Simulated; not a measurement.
# A series of single points on LiNbO₂

System: LiNbO₂ (Cmc2₁, 8 atoms in the cell).
Method: DFT PBE, scalar-relativistic, plane waves, PAW, PAW set soft_1, no spin polarisation.

The 5 runs differ only in the geometry, by a shift of atoms along one path in a fixed cell. The shift s is measured from run 3: Li1 moves along the Cartesian direction (0.00, 1.00, 0.00), and Li2, O5, O6, O7 and O8 with it in fixed proportion. The structure derives from an entry of the Crystallography Open Database.

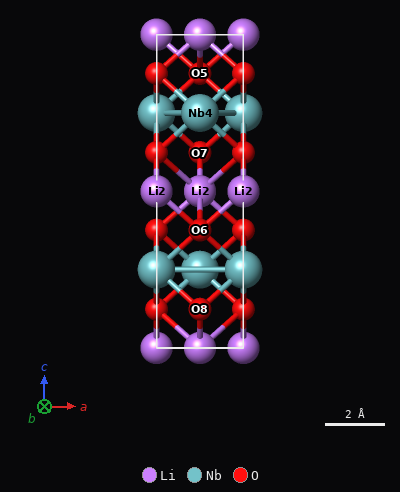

Figure 1. The structure of run 3 (ball-and-stick view of the cell 2 times as large as that of the calculation, set on its symmetry axes, along the b axis; atoms are numbered from 1 in the order of the input). An atom can appear more than once, as a periodic image.

## Input of run 3
```yaml
crystal:
  lattice:
    - [2.9689770563, 0.0, 0.0]
    - [-1.4844885282, 2.571209554, 0.0]
    - [0.0, 0.0, 10.7059338892]
  atoms:
    - { symbol: Li, position: [-0.0758014413, -0.1516028825, 0.0] }
    - { symbol: Li, position: [0.0758014413, 0.1516028825, 0.5] }
    - { symbol: Nb, position: [0.3333333333, 0.6666666667, 0.75] }
    - { symbol: Nb, position: [0.6666666667, 0.3333333333, 0.25] }
    - { symbol: O, position: [0.3290881717, 0.6581763435, 0.1237808033] }
    - { symbol: O, position: [0.6709118283, 0.3418236565, 0.6237808033] }
    - { symbol: O, position: [0.3375784949, 0.6751569899, 0.3762191967] }
    - { symbol: O, position: [0.6624215051, 0.3248430101, 0.8762191967] }
basis:
  ecutwfc: 520.0
kpoints:
  mp_grid: { grid: [12, 12, 4] }
hamiltonian:
  xc: pbe
  pseudopotentials: { kind: paw, paw: { folder: soft_1 } }
scf:
  occupations: { method: gaussian, width: 0.05 }
output:
  forces: true
  stress: true
  eigenvalues: true
```

Command:
```bash
dft run input.yaml --threads 2 --pin off --max-ram 4096MiB --backend cpu --events-out ev --progress --plain --runs-dir out
```

Run 2 differs from it as follows:
```diff
-    - { symbol: Li, position: [-0.0758014413, -0.1516028825, 0.0] }
-    - { symbol: Li, position: [0.0758014413, 0.1516028825, 0.5] }
+    - { symbol: Li, position: [-0.1010685884, -0.2021371767, 0.0] }
+    - { symbol: Li, position: [0.1010685884, 0.2021371767, 0.5] }
-    - { symbol: O, position: [0.3290881717, 0.6581763435, 0.1237808033] }
-    - { symbol: O, position: [0.6709118283, 0.3418236565, 0.6237808033] }
-    - { symbol: O, position: [0.3375784949, 0.6751569899, 0.3762191967] }
-    - { symbol: O, position: [0.6624215051, 0.3248430101, 0.8762191967] }
+    - { symbol: O, position: [0.3276731179, 0.6553462358, 0.1237808033] }
+    - { symbol: O, position: [0.6723268821, 0.3446537642, 0.6237808033] }
+    - { symbol: O, position: [0.3389935488, 0.6779870976, 0.3762191967] }
+    - { symbol: O, position: [0.6610064512, 0.3220129024, 0.8762191967] }
```

## Results, with one run withheld

| run | shift s of Li1 (Å) | free energy per atom, from the lowest run given (meV) | pressure (GPa) | gap on the mesh (eV) | force along the path (eV/Å) |
| --- | --- | --- | --- | --- | --- |
| 1 | −0.2599 | 56.72 | −5.35 | 1.56 | 1.834 |
| 2 | −0.1299 | ? | ? | ? | ? |
| 3 | 0.0000 | 16.13 | −8.07 | 1.55 | 0.765 |
| 4 | 0.2599 | 1.54 | −9.38 | 1.54 | 0.194 |
| 5 | 0.3898 | 0.00 | −9.54 | 1.54 | 0.000 |

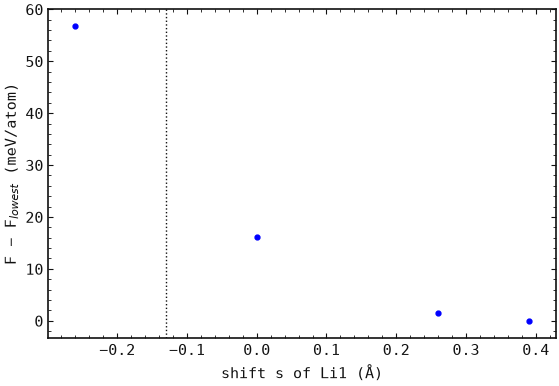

Figure 2. Free energy per atom of the runs given; the dotted line marks run 2.

Estimate the energy of run 2 from the others.

A quadratic polynomial in the coordinate, fitted to the 4 runs given, misses them by at most 1.20 meV per atom. With x = s − 0.0974, it reads F = 8.024 − 74.917 x + 169.88 x² (meV per atom). At run 2 it gives 33.83 meV per atom, and the run itself gives 32.09. The slope of the fit gives a force −dF/ds of 1.217 eV/Å along the path (summed over the atoms that move), and the printed forces give 1.225 eV/Å. The fit has its minimum at s = 0.3179 Å. The fit misses that run by 1.74 meV per atom.

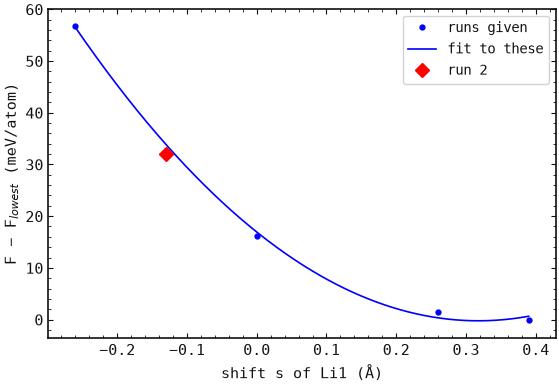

Figure 3. The fit and the withheld run.

## Output, shortened to warnings, some set-up lines, iterations and results (run 2)
```
Basis set: ecut = 520 eV, 2247 PW (Γ), exchange–correlation on 48×48×160 points (8 copies of the dense FFT grid, shifted against one another)
Symmetry: 4 space group operations
k-points: 129 of 576 (time reversal used)
Initial density: superposition of atomic densities (chi_scale 0.1, normalization cell, long waves kept (reshape's long-wave potential 0.16 eV rms))
[...]
SCF iter   1: F=—  HF=-11792.629038 eV  |F-HF|=—  |Δ(HF+E_count)|=         —  Δρ=5.37e-2  dr2=1.68e0  ethr=3.10e-3  ⟨swp⟩=6.4  Hψ=20276  notcnv=0
SCF iter   2: F=—  HF=-11792.605819 eV  |F-HF|=—  |Δ(HF+E_count)|=   2.32e-2  Δρ=3.01e-2  dr2=6.07e-1  ethr=2.99e-3  ⟨swp⟩=2.0  Hψ=6333  notcnv=0  defer=333
SCF iter   3: F=—  HF=-11792.637862 eV  |F-HF|=—  |Δ(HF+E_count)|=   3.20e-2  Δρ=4.89e-3  dr2=1.58e-2  ethr=1.08e-3  ⟨swp⟩=2.2  Hψ=6626  notcnv=0  defer=354
SCF iter   4: F=—  HF=-11792.643446 eV  |F-HF|=—  |Δ(HF+E_count)|=   5.58e-3  Δρ=1.44e-3  dr2=2.13e-3  ethr=2.83e-5  ⟨swp⟩=2.6  Hψ=7884  notcnv=0  defer=349
SCF iter   5: F=—  HF=-11792.644694 eV  |F-HF|=—  |Δ(HF+E_count)|=   1.25e-3  Δρ=3.84e-4  dr2=1.75e-4  ethr=3.81e-6  ⟨swp⟩=2.0  Hψ=5859  notcnv=0  defer=349
SCF iter   6: F=—  HF=-11792.644762 eV  |F-HF|=—  |Δ(HF+E_count)|=   6.76e-5  Δρ=7.42e-5  dr2=5.20e-6  ethr=3.12e-7  ⟨swp⟩=2.0  Hψ=5895  notcnv=0  defer=349
SCF iter   7: F=—  HF=-11792.644662 eV  |F-HF|=—  |Δ(HF+E_count)|=   9.95e-5  Δρ=1.66e-5  dr2=1.99e-7  ethr=9.28e-9  ⟨swp⟩=2.0  Hψ=6456  notcnv=0  defer=349
SCF iter   8: F=-11792.644663 eV  HF=-11792.644663 eV  |F-HF|=3.05e-9  |Δ(HF+E_count)|=   2.06e-7  Δρ=4.98e-6  dr2=1.59e-8  ethr=1.79e-10  ⟨swp⟩=8.9  Hψ=18148  notcnv=0
SCF 1 converged in 8 iterations: F = -11792.644663 eV  dr2 = 1.59e-8
SCF converged after 8 iterations
Free energy (F): -11792.644663 eV
Harris-Foulkes:  -11792.644663 eV  (|F-HF|=3.05e-9)
Internal energy: -11792.644663 eV  (E = F + TS)
E sigma→0 (E₀):  -11792.644663 eV
Fermi energy:    13.048362 eV
--- Per-component energies (eV) ---
  E_band       = -384.730830
  E_kinetic    = 1452.273628
  E_local      = -3314.790835  (includes V_loc(G=0)·N_el)
  E_nonlocal   = 355.853308
  E_hartree    = 1177.227005
  E_xc         = -637.782731
  E_vxc        = -792.629858  (∫ρ·V_xc dr)
  E_paw        = -6860.862723  (= ΣΔE_a)
  E_vpaw       = -439.892551  (= ΣTr[D̂ρ^β])
  E_aug_tail   = 0.001067  (compensation charges beyond the density's cutoff)
  E_ewald      = -3964.563381
  E_smearing   = -0.000000  (= −TS)
  E_closure    = -0.000000  (closes the sum)
  Σ components = -11792.644663   (vs F -11792.644663, Δ=0.00e0)
--- Forces (eV/Å), atoms counted from 1 ---
  atom   1  Li    -0.00000000     0.61741389     0.36114431
  atom   2  Li     0.00000000    -0.61741389     0.36114431
  atom   3  Nb    -0.00000000     0.06813275     0.05092752
  atom   4  Nb     0.00000000    -0.06813275     0.05092752
  atom   5  O     -0.00000000     0.18596029     0.70278483
  atom   6  O      0.00000000    -0.18596029     0.70278483
  atom   7  O     -0.00000000     0.27663731    -1.11486713
  atom   8  O      0.00000000    -0.27663731    -1.11486713
  max |Σ_I F_I| component: 2.09e-5 eV/Å
--- Stress (GPa, compression-positive) ---
       -9.303473      -0.000000       0.000000
       -0.000000      -6.550497       0.000000
        0.000000       0.000000      -4.839798
  P = ⅓ Tr σ = -6.8979 GPa (-68.979 kbar)
```

Cost: 5 timed runs behind this (PBE single point; inputs of 8 atoms) needed 4.6 to 38 s of wall time each (median 37 s), on 2 threads of Arm Neoverse N1 or Arm Neoverse V2. The hosts were shared with other jobs. The program was a development build.
